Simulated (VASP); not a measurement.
# Lattice of YCo5 across functionals and dispersion corrections, part 2 of 3

Aim: relax YCo5 at several levels and hold each cell against experiment. The start is a cell from a database of measured crystal structures.

VASP 6.6.1, plane waves and PAW; the level of theory is named at each step.

Still holding for the runs below: The magnetic state follows from one typed start and may not be the lowest. The k-mesh is coarse for a metal.

So far. Step 2 (Relaxation with PBEsol): It ends with forces that vanish by symmetry and a pressure of 0.04 GPa. The volume lies -5.4 % from that of the database's start, which holds the thermal and zero-point expansion of its experiment. The conventional cell has a = 4.843 and c = 3.878 Å. The largest moment is 1.48 μB.

## (3) Relaxation with LDA

This step: LDA, spin-polarised from a ferromagnetic start; plane waves and PAW (Y_sv, Co) (VASP 6.6.1).

LDA, the lowest rung, knows the local density alone.

File INCAR:

```
SYSTEM = YCo5
PREC = Accurate
ENCUT = 520
EDIFF = 1E-06
NELM = 100
ISMEAR = -1
SIGMA = 0.05
LREAL = .FALSE.
ALGO = Normal
GGA = CA
NBANDS = 43
ISPIN = 2
MAGMOM = 0 2 2 2 2 2
LASPH = .TRUE.
LMAXMIX = 4
LORBIT = 11
LWAVE = .FALSE.
LCHARG = .FALSE.
KPAR = 2
IBRION = 2
NSW = 60
ISIF = 3
EDIFFG = -0.01
```

File POSCAR:

```
YCo5
1.0
    4.9140000000      0.0000000000      0.0000000000
   -2.4570000000      4.2556488342      0.0000000000
    0.0000000000      0.0000000000      3.9820000000
Y Co
1 5
Direct
    0.0000000000      0.0000000000      0.0000000000
    0.3333333333      0.6666666667      0.0000000000
    0.6666666667      0.3333333333      0.0000000000
    0.5000000000      0.0000000000      0.5000000000
    0.5000000000      0.5000000000      0.5000000000
    0.0000000000      0.5000000000      0.5000000000
```

File KPOINTS:

```
Automatic mesh
0
Gamma
5 5 6
0 0 0
```

The projector-augmented-wave data sets are Y_sv and Co (PBE family, release 64).

Launch:

```
$ mpirun -np 2 vasp_std
```

The program printed:

```text
[banner, memory and clock lines left out]
running    2 mpi-ranks, on    1 nodes
 distrk:  each k-point on    1 cores,    2 groups
 distr:  one band on    1 cores,    1 groups

 POSCAR found type information on POSCAR Y Co
 POSCAR found :  2 types and       6 ions
 [... a notice as in an earlier step ...]

 LDA part: xc-table for (Slater(with rela. corr.)+CA(PZ))
 , standard interpolation
 POSCAR, INCAR and KPOINTS ok, starting setup
 FFT: planning ... GRIDC
 FFT: planning ... GRID_SOFT
 FFT: planning ... GRID
 WAVECAR not read
 entering main loop
       N       E                     dE             d eps       ncg     rms          rms(c)
DAV:   1     0.428196967399E+03    0.42820E+03   -0.24530E+04  3440   0.164E+03
DAV:   2    -0.193125576362E+02   -0.44751E+03   -0.42366E+03  3440   0.363E+02
DAV:   3    -0.540266216536E+02   -0.34714E+02   -0.31385E+02  3806   0.123E+02
DAV:   4    -0.556446962260E+02   -0.16181E+01   -0.16004E+01  5287   0.219E+01
DAV:   5    -0.556780671700E+02   -0.33371E-01   -0.33329E-01  4647   0.272E+00    0.537E+01
DAV:   6    -0.599481600310E+02   -0.42701E+01   -0.83056E+01  3941   0.110E+02    0.374E+01
DAV:   7    -0.631320248667E+02   -0.31839E+01   -0.59564E+01  4026   0.141E+02    0.461E+01
DAV:   8    -0.481384595908E+02    0.14994E+02   -0.22200E+01  4604   0.705E+01    0.174E+01
DAV:   9    -0.481534571216E+02   -0.14998E-01   -0.36737E+00  4267   0.188E+01    0.151E+01
DAV:  10    -0.479733283935E+02    0.18013E+00   -0.12757E+00  4372   0.155E+01    0.788E+00
DAV:  11    -0.480011111054E+02   -0.27783E-01   -0.49797E-01  4275   0.915E+00    0.515E+00
DAV:  12    -0.480454641026E+02   -0.44353E-01   -0.11274E-01  4135   0.527E+00    0.257E+00
DAV:  13    -0.480685274417E+02   -0.23063E-01   -0.58338E-02  4882   0.302E+00    0.162E+00
DAV:  14    -0.480647571314E+02    0.37703E-02   -0.13832E-02  4265   0.104E+00    0.839E-01
DAV:  15    -0.480644442344E+02    0.31290E-03   -0.34467E-03  4614   0.631E-01    0.215E-01
DAV:  16    -0.480647524267E+02   -0.30819E-03   -0.10260E-03  4410   0.338E-01    0.279E-01
DAV:  17    -0.480646277812E+02    0.12465E-03   -0.13692E-04  4922   0.189E-01    0.134E-01
DAV:  18    -0.480645791444E+02    0.48637E-04   -0.52853E-05  5533   0.116E-01    0.434E-02
DAV:  19    -0.480645832403E+02   -0.40959E-05   -0.23474E-05  4799   0.624E-02    0.188E-02
DAV:  20    -0.480645827327E+02    0.50766E-06   -0.25769E-06  2746   0.244E-02
   1 F= -.48064583E+02 E0= -.48020063E+02  d E =-.480646E+02  mag=     6.8821
 curvature:   0.00 expect dE= 0.000E+00 dE for cont linesearch  0.000E+00
 trial: gam= 0.00000 g(F)=  0.169E-47 g(S)=  0.133E+01 ort = 0.000E+00 (trialstep = 0.100E+01)
 search vector abs. value=  0.133E+01
 bond charge predicted
       N       E                     dE             d eps       ncg     rms          rms(c)
DAV:   1    -0.733977966344E+02   -0.25333E+02   -0.30690E+02  4200   0.158E+02    0.584E+01
DAV:   2    -0.680681352650E+02    0.53297E+01   -0.17608E+02  3969   0.171E+02    0.503E+01
DAV:   3    -0.542809323551E+02    0.13787E+02   -0.83906E+01  3960   0.121E+02    0.315E+01
DAV:   4    -0.494622833286E+02    0.48186E+01   -0.24604E+01  4190   0.842E+01    0.154E+01
DAV:   5    -0.483989982127E+02    0.10633E+01   -0.53935E+00  5684   0.263E+01    0.107E+01
DAV:   6    -0.482315726673E+02    0.16743E+00   -0.73470E-01  5128   0.901E+00    0.736E+00
DAV:   7    -0.482067666566E+02    0.24806E-01   -0.18698E-01  5814   0.250E+00    0.406E+00
DAV:   8    -0.481997241069E+02    0.70425E-02   -0.98780E-02  6272   0.171E+00    0.152E+00
DAV:   9    -0.482032613085E+02   -0.35372E-02   -0.13394E-02  5660   0.786E-01    0.101E+00
DAV:  10    -0.482041976726E+02   -0.93636E-03   -0.26316E-03  5691   0.367E-01    0.660E-01
DAV:  11    -0.482047334973E+02   -0.53582E-03   -0.19999E-03  5833   0.313E-01    0.225E-01
DAV:  12    -0.482047554490E+02   -0.21952E-04   -0.55967E-04  5283   0.225E-01    0.825E-02
DAV:  13    -0.482047838808E+02   -0.28432E-04   -0.11376E-04  4773   0.852E-02    0.637E-02
DAV:  14    -0.482047971198E+02   -0.13239E-04   -0.36216E-05  4999   0.613E-02    0.333E-02
DAV:  15    -0.482048021014E+02   -0.49816E-05   -0.20580E-05  4720   0.444E-02    0.207E-02
DAV:  16    -0.482048032812E+02   -0.11798E-05   -0.53902E-06  3981   0.196E-02    0.996E-03
DAV:  17    -0.482048035155E+02   -0.23434E-06   -0.11427E-06  2224   0.144E-02
   2 F= -.48204804E+02 E0= -.48162876E+02  d E =-.140221E+00  mag=     2.5044
[...]
3 F= -.48435195E+02 E0= -.48385733E+02  d E =-.370612E+00  mag=     5.5002
[...]
4 F= -.48435398E+02 E0= -.48386159E+02  d E =-.370816E+00  mag=     5.5604
[...]
5 F= -.48435879E+02 E0= -.48386524E+02  d E =-.480609E-03  mag=     5.5509
[...]
6 F= -.48435956E+02 E0= -.48386533E+02  d E =-.558002E-03  mag=     5.5453
[...]
7 F= -.48435940E+02 E0= -.48386405E+02  d E =-.541985E-03  mag=     5.5360
 curvature:   0.35 expect dE= 0.283E-04 dE for cont linesearch  0.129E-04
 ZBRENT: bracketing found
 ZBRENT: interpolating
 opt :   1.6215  next Energy=   -48.435981 (dE=-0.583E-03)
 bond charge predicted
       N       E                     dE             d eps       ncg     rms          rms(c)
DAV:   1    -0.484362372155E+02   -0.29633E-03   -0.91118E-03  3572   0.517E-01    0.156E-01
DAV:   2    -0.484361905946E+02    0.46621E-04   -0.90567E-04  4190   0.403E-01    0.212E-01
DAV:   3    -0.484364270157E+02   -0.23642E-03   -0.14837E-03  4034   0.688E-01    0.361E-01
DAV:   4    -0.484360043962E+02    0.42262E-03   -0.67470E-04  4039   0.471E-01    0.467E-02
DAV:   5    -0.484359834349E+02    0.20961E-04   -0.66771E-05  4265   0.550E-02    0.375E-02
DAV:   6    -0.484359771948E+02    0.62400E-05   -0.13405E-05  4161   0.455E-02    0.104E-02
DAV:   7    -0.484359769361E+02    0.25873E-06   -0.25174E-06  2396   0.118E-02
   8 F= -.48435977E+02 E0= -.48386465E+02  d E =-.578617E-03  mag=     5.5366
 curvature:  -0.66 expect dE=-0.164E-04 dE for cont linesearch -0.783E-06
 trial: gam= 0.11304 g(F)=  0.117E-47 g(S)=  0.249E-04 ort =-0.280E-04 (trialstep = 0.105E+01)
 search vector abs. value=  0.270E-04
 reached required accuracy - stopping structural energy minimisation
```

Wall time 4.8 min (2 MPI ranks of Intel Xeon 6975P-C (Granite Rapids), shared host); peak memory 0.54 GiB.

OUTCAR, selected parts (step 3):

```text
The static configuration has the point symmetry D_6h.

 Found     20 irreducible k-points:

   NELECT =      56.0000    total number of electrons

 E-fermi :   8.4692

 spin component 1
 k-point     1 :       0.0000    0.0000    0.0000
  band No.  band energies     occupation
    ...
     23       7.2931      1.00000
     24       7.2931      1.00000
     25       7.3266      1.00000
     26       7.5834      1.00000
     27       7.5834      1.00000
     28       8.5956      0.07389
     29       8.5956      0.07389
     30       8.6101      0.05631
     31       9.9839      0.00000
     32      10.1487      0.00000
    ...

 k-point     2 :       0.2000    0.0000    0.0000
  band No.  band energies     occupation
    ...
     26       7.5229      1.00000
     27       7.5252      1.00000
     28       7.9496      0.99997
     29       8.1490      0.99835
     30       8.4291      0.69017
     31       8.5955      0.07400
     32       9.8225      0.00000
     33      10.1344      0.00000
     34      10.5754      0.00000
     35      11.7066      0.00000
    ...

 k-point     3 :       0.4000    0.0000    0.0000
  band No.  band energies     occupation
    ...
     26       7.2845      1.00000
     27       7.4133      1.00000
     28       7.4339      1.00000
     29       7.5180      1.00000
     30       7.6494      1.00000
     31       8.5957      0.07382
     32       8.9782      0.00004
     33      10.3584      0.00000
     34      10.8272      0.00000
     35      11.5425      0.00000
    ...

 k-point     4 :       0.2000    0.2000    0.0000
  band No.  band energies     occupation
    ...
     26       7.3797      1.00000
     27       7.3963      1.00000
     28       7.4422      1.00000
     29       7.5661      1.00000
     30       8.0652      0.99969
     31       8.5941      0.07605
     32       8.6422      0.03048
     33      10.4569      0.00000
     34      10.8812      0.00000
     35      11.7392      0.00000
    ...

  Total        0.0240637      0.0240637      0.0440681      0.0000000      0.0000000     -0.0000000
  in kB        0.5120283      0.5120283      0.9376824      0.0000000      0.0000000     -0.0000000
  external PRESSURE =       0.6539130 kB  Pullay stress =       0.0000000 kB

  energy-cutoff  :      520.00
  volume of cell :       75.30
      direct lattice vectors                 reciprocal lattice vectors
     4.770778974  0.000000000 -0.000000000     0.209609375  0.121018029 -0.000000000
    -2.385389487  4.131615787 -0.000000000    -0.000000000  0.242036058 -0.000000000
     0.000000000  0.000000000  3.820055475     0.000000000  0.000000000  0.261776303

 POSITION                                       TOTAL-FORCE (eV/Angst)
 -----------------------------------------------------------------------------------
      0.00000      0.00000     -0.00000         0.000000      0.000000      0.000000
     -0.00000      2.75441     -0.00000        -0.000000     -0.000000     -0.000000
      2.38539      1.37721     -0.00000         0.000000      0.000000      0.000000
      2.38539      0.00000      1.91003         0.000000     -0.000000      0.000000
      1.19269      2.06581      1.91003         0.000000     -0.000000      0.000000
     -1.19269      2.06581      1.91003         0.000000      0.000000      0.000000
 -----------------------------------------------------------------------------------
    total drift:                               -0.000000     -0.000000     -0.000000

  FREE ENERGIE OF THE ION-ELECTRON SYSTEM (eV)
  ---------------------------------------------------
  free  energy   TOTEN  =       -48.4359769361 eV

  energy  without entropy=      -48.3369528192  energy(sigma->0) =      -48.38646488

 total charge
# of ion       s       p       d       f       tot
--------------------------------------------------
    1        2.243   6.500   1.177   0.069   9.989
    2        0.544   0.524   7.361   0.000   8.428
    3        0.544   0.524   7.361   0.000   8.428
    4        0.549   0.541   7.331   0.000   8.422
    5        0.549   0.541   7.331   0.000   8.422
    6        0.549   0.541   7.331   0.000   8.422
--------------------------------------------------
tot          4.979   9.171  37.892   0.069  52.111

 magnetization (x)
# of ion       s       p       d       f       tot
--------------------------------------------------
    1       -0.013  -0.046  -0.130   0.000  -0.189
    2        0.005  -0.021   1.205   0.000   1.190
    3        0.005  -0.021   1.205   0.000   1.190
    4       -0.005  -0.019   1.147   0.000   1.123
    5       -0.005  -0.019   1.147   0.000   1.123
    6       -0.005  -0.019   1.147   0.000   1.123
--------------------------------------------------
tot         -0.017  -0.144   5.721   0.000   5.560

[... 8 parts as in an earlier step ...]

[... 9 further parts left out ...]
```

CONTCAR:

```
YCo5
   1.00000000000000
     4.7707789740163715    0.0000000000000000   -0.0000000000000000
    -2.3853894870081858    4.1316157873418193   -0.0000000000000000
     0.0000000000000000    0.0000000000000000    3.8200554748908973
  Y               Co
     1     5
Direct
     0.0000000000000000    0.0000000000000000    0.0000000000000000
     0.3333333332999970    0.6666666667000030    0.0000000000000000
     0.6666666667000030    0.3333333332999970    0.0000000000000000
     0.5000000000000000    0.0000000000000000    0.5000000000000000
     0.5000000000000000    0.5000000000000000    0.5000000000000000
     0.0000000000000000    0.5000000000000000    0.5000000000000000
```

The PAW data sets were made with PBE, though LDA sets exist; this is a small mismatch. After so large a change of volume the plane waves of the start cell no longer fit, so the final stress carries a basis-set error.

The steps of the relaxation:

| step | energy less that of the first step (eV) | largest force (eV/Å) | pressure (GPa) | volume (Å³) |
| --- | --- | --- | --- | --- |
| 1 | 0.0000 | 0.0000 | -14.22 | 83.27 |
| 2 | -0.1402 | 0.0000 | 15.45 | 69.29 |
| 3 | -0.3706 | 0.0000 | 0.30 | 75.10 |
| 4 | -0.3708 | 0.0000 | -0.04 | 75.26 |
| 5 | -0.3713 | 0.0000 | 0.00 | 75.28 |
| 6 | -0.3714 | 0.0000 | -0.02 | 75.29 |
| 7 | -0.3714 | 0.0000 | -0.10 | 75.31 |
| 8 | -0.3714 | 0.0000 | 0.07 | 75.30 |

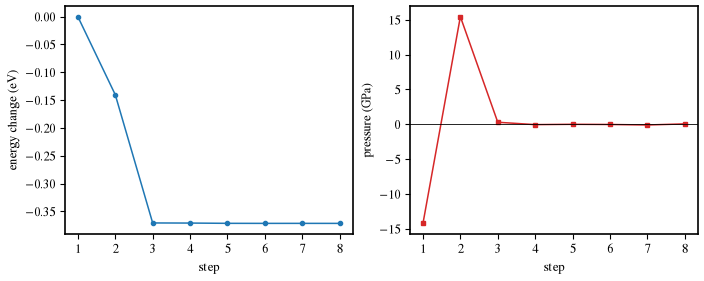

Energy and pressure along the relaxation.

| conventional cell, symmetrised | before | after | change |
| --- | --- | --- | --- |
| a (Å) | 4.914 | 4.771 | -2.9 % |
| b (Å) | 4.914 | 4.771 | -2.9 % |
| c (Å) | 3.982 | 3.820 | -4.1 % |
| volume (Å³/atom) | 13.88 | 12.55 | -9.6 % |

Final coordinates:

```
Y Co
1.0
     4.77078    0.00000    0.00000
    -2.38539    4.13162    0.00000
     0.00000    0.00000    3.82006
Y Co
1 5
Direct
  0.00000 0.00000 0.00000
  0.33333 0.66667 0.00000
  0.66667 0.33333 0.00000
  0.50000 0.00000 0.50000
  0.50000 0.50000 0.50000
  0.00000 0.50000 0.50000
```

This step gave:

```
free energy (TOTEN)                               : -48.44 eV
energy at zero smearing                           : -48.39 eV
Fermi energy                                      : 8.469 eV
pressure                                          : 0.06539 GPa
moment of the cell, from the last line of the log : 5.537 μB
SCF cycles over all ionic steps                   : 105
```

Spin moment in the PAW sphere by atom:

| atom | spin moment in the PAW sphere (μB) |
| --- | --- |
| Y1 | -0.19 |
| Co2 | 1.19 |
| Co3 | 1.19 |
| Co4 | 1.12 |
| Co5 | 1.12 |
| Co6 | 1.12 |

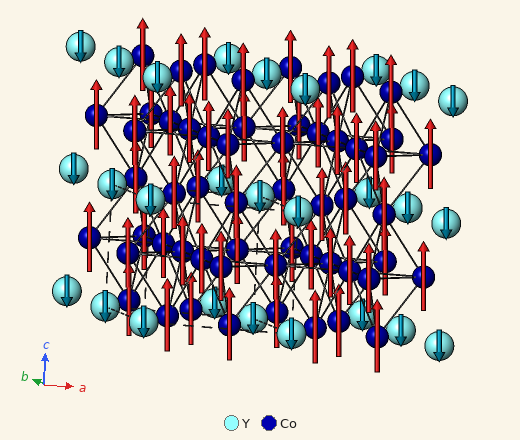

Spin moment in the PAW sphere as arrows, the longest 1.19 μB. Up and down stand for the sign. Arrows give size and sign along the axis of quantisation, drawn up and down the page. Each arrow also spans its atom, so small moments look longer than they are. The two directions have two colours. 2×2×2 cells are drawn. Some periodic images of atoms are drawn too.

It ends at 12.55 Å³/atom, -9.6 % from the start, with 0.07 GPa left. The conventional cell has a = 4.771 and c = 3.820 Å. The largest moment is 1.19 μB.

## (4) Relaxation with PBE

This step: PBE, spin-polarised from a ferromagnetic start; plane waves and PAW (Y_sv, Co) (VASP 6.6.1).

PBE, the usual starting point, adds the gradient of the density.

INCAR, as its differences from that of step 3:

```diff
@@ -9,3 +9,3 @@
 ALGO = Normal
-GGA = CA
+GGA = PE
 NBANDS = 43
```

POSCAR is that of step 3.

KPOINTS is that of step 3.

Launch:

```
$ mpirun -np 2 vasp_std
```

The program printed:

```text
[banner, memory and clock lines left out]
running    2 mpi-ranks, on    1 nodes
[...]
LDA part: xc-table for (Slater+PW92), standard interpolation
 POSCAR, INCAR and KPOINTS ok, starting setup
[...]
entering main loop
       N       E                     dE             d eps       ncg     rms          rms(c)
DAV:   1     0.432908466068E+03    0.43291E+03   -0.24601E+04  3440   0.164E+03
DAV:   2    -0.122671858671E+02   -0.44518E+03   -0.42137E+03  3443   0.363E+02
DAV:   3    -0.466385718450E+02   -0.34371E+02   -0.31033E+02  3806   0.122E+02
DAV:   4    -0.482406510437E+02   -0.16021E+01   -0.15841E+01  5260   0.217E+01
[...]
DAV:  17    -0.423016719221E+02   -0.80057E-05   -0.31986E-05  4886   0.796E-02    0.310E-02
DAV:  18    -0.423016730041E+02   -0.10820E-05   -0.27365E-06  3373   0.290E-02    0.149E-02
DAV:  19    -0.423016725217E+02    0.48244E-06   -0.16663E-06  1996   0.142E-02
   1 F= -.42301673E+02 E0= -.42260806E+02  d E =-.423017E+02  mag=     7.1064
[... from here on, the cycles between the ionic steps are left out ...]
   2 F= -.42307837E+02 E0= -.42268673E+02  d E =-.616464E-02  mag=     7.0367
   3 F= -.42309006E+02 E0= -.42269391E+02  d E =-.733384E-02  mag=     7.0516
   4 F= -.42311107E+02 E0= -.42271582E+02  d E =-.210075E-02  mag=     7.0520
   5 F= -.42311218E+02 E0= -.42271703E+02  d E =-.221147E-02  mag=     7.0524
   6 F= -.42311005E+02 E0= -.42271490E+02  d E =-.199877E-02  mag=     7.0534
   7 F= -.42311217E+02 E0= -.42271705E+02  d E =-.221048E-02  mag=     7.0527
[...]
reached required accuracy - stopping structural energy minimisation
```

Run time: 4.4 min. Hardware: 2 MPI ranks; peak memory 0.66 GiB.

From OUTCAR (step 4):

```text
  Total       -0.0175059     -0.0175059      0.0476952      0.0000000      0.0000000      0.0000000
  in kB       -0.3396913     -0.3396913      0.9254951      0.0000000      0.0000000      0.0000000
  external PRESSURE =       0.0820375 kB  Pullay stress =       0.0000000 kB

 POSITION                                       TOTAL-FORCE (eV/Angst)
 -----------------------------------------------------------------------------------
      0.00000      0.00000      0.00000        -0.000000     -0.000000      0.000000
     -0.00000      2.84439      0.00000         0.000000      0.000000     -0.000000
      2.46331      1.42219      0.00000         0.000000     -0.000000      0.000000
      2.46331      0.00000      1.96405        -0.000000     -0.000000      0.000000
      1.23166      2.13329      1.96405        -0.000000     -0.000000      0.000000
     -1.23166      2.13329      1.96405        -0.000000      0.000000      0.000000
 -----------------------------------------------------------------------------------
    total drift:                               -0.000000     -0.000000     -0.000000

  FREE ENERGIE OF THE ION-ELECTRON SYSTEM (eV)
  ---------------------------------------------------
  free  energy   TOTEN  =       -42.3112168425 eV

  energy  without entropy=      -42.2321923452  energy(sigma->0) =      -42.27170459

 magnetization (x)
# of ion       s       p       d       f       tot
--------------------------------------------------
    1       -0.016  -0.083  -0.226  -0.003  -0.327
    2        0.002  -0.044   1.541   0.000   1.499
    3        0.002  -0.044   1.541   0.000   1.499
    4       -0.005  -0.038   1.576   0.000   1.533
    5       -0.005  -0.038   1.576   0.000   1.533
    6       -0.005  -0.038   1.576   0.000   1.533
--------------------------------------------------
tot         -0.025  -0.287   7.584  -0.003   7.270

[... 2 parts as in an earlier step ...]

[... 2 further parts left out ...]
[key lines of the parts left out:]
E-fermi :   7.9351
```

Step by step:

| step | energy less that of the first step (eV) | largest force (eV/Å) | pressure (GPa) | volume (Å³) |
| --- | --- | --- | --- | --- |
| 1 | 0.0000 | 0.0000 | -1.35 | 83.27 |
| 2 | -0.0062 | 0.0000 | 1.18 | 81.87 |
| 3 | -0.0073 | 0.0000 | 0.52 | 82.26 |
| 4 | -0.0094 | 0.0000 | 0.13 | 82.48 |
| 5 | -0.0095 | 0.0000 | 0.14 | 82.54 |
| 6 | -0.0093 | 0.0000 | -0.06 | 82.64 |
| 7 | -0.0095 | 0.0000 | 0.01 | 82.57 |

| conventional cell, symmetrised | before | after | change |
| --- | --- | --- | --- |
| a (Å) | 4.914 | 4.927 | +0.3 % |
| b (Å) | 4.914 | 4.927 | +0.3 % |
| c (Å) | 3.982 | 3.928 | -1.4 % |
| volume (Å³/atom) | 13.88 | 13.76 | -0.8 % |

The relaxed structure:

```
Y Co
1.0
     4.92662    0.00000    0.00000
    -2.46331    4.26658    0.00000
     0.00000    0.00000    3.92809
Y Co
1 5
Direct
  0.00000 0.00000 0.00000
  0.33333 0.66667 0.00000
  0.66667 0.33333 0.00000
  0.50000 0.00000 0.50000
  0.50000 0.50000 0.50000
  0.00000 0.50000 0.50000
```

Spin moment in the PAW sphere by atom:

| atom | spin moment in the PAW sphere (μB) |
| --- | --- |
| Y1 | -0.33 |
| Co2 | 1.50 |
| Co3 | 1.50 |
| Co4 | 1.53 |
| Co5 | 1.53 |
| Co6 | 1.53 |

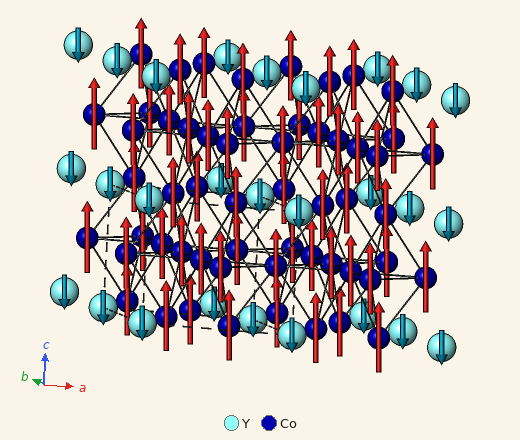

Spin moment in the PAW sphere as arrows, the longest 1.53 μB. Up and down stand for the sign. Arrows give size and sign along the axis of quantisation, drawn up and down the page. Each arrow also spans its atom, so small moments look longer than they are. The two directions have two colours. 2×2×2 cells are drawn. Some periodic images of atoms are drawn too.

It ends at 13.76 Å³/atom, -0.8 % from the start, with 0.01 GPa left. The conventional cell has a = 4.927 and c = 3.928 Å. The largest moment is 1.53 μB.

[end of part 2 of 3]

[Lines on the potential files, build, host, timing and source positions are cut from VASP's logs without a mark.]

[Logs are printed without paths, hosts, clocks, repeated set-up lines and the standing remarks that a program may print on its own settings, such as how far it seeks lower states.]

[Hosts, paths, dates, database ids (printed as entryN), source tags and the programs' standing remarks are cut or masked in the printed files.]

[A measured line is paired with the nearest computed mode of its activity, which favours agreement.]

[In band tables of VASP the shares of atoms and orbitals are scaled to a sum of 1 inside the atoms' spheres.]
